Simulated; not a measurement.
# Unstable phonons of LaHg

LaHg (space group Pm3̄m, No. 221); a = 3.836 Å. The plot shows phonons computed with PBEsol from force constants that density-functional perturbation theory gave on 4 × 4 × 4 wavevectors (a plane-wave cutoff of 420 eV and 12 × 12 × 12 k-points), at the computed lattice constants.

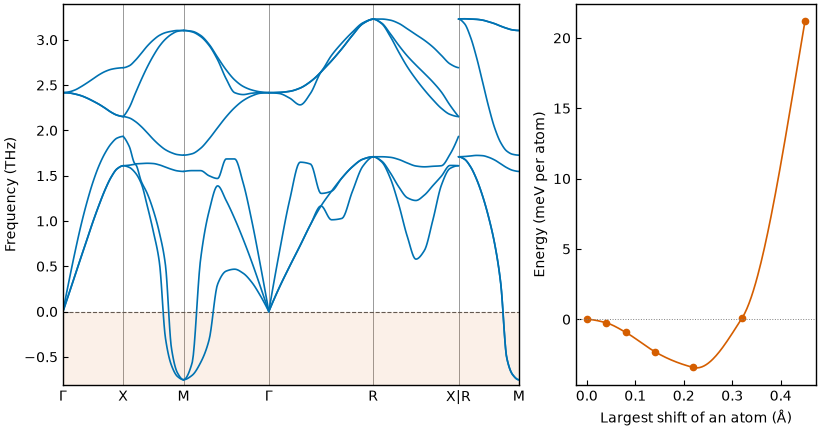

Imaginary frequencies are drawn below zero, as usual. Two branches dip below zero; the softest mode has 0.75i THz, at M. A static lattice of this kind isn't a minimum of the energy with PBEsol: displacing the atoms along the softest mode lowers it. In it Hg has 73 % of the kinetic energy. The right-hand panel shows the energy as the atoms are moved along this pattern in the fixed cell: it falls to −3.4 meV per atom at a shift of about 0.22 Å and then rises again, one side of a double well. So small an imaginary frequency can change sign with the volume or the settings. Whether the structure survives at higher temperature isn't settled by this: that takes anharmonic calculations.

Cost of the run (DFPT phonons, PBEsol, LaHg, 2 atoms, k-mesh 12×12×12, cutoff 420 eV, q-mesh 4×4×4): 5.7 min of wall time on 4 threads of AMD EPYC 9R14 (Zen 4), shared host.
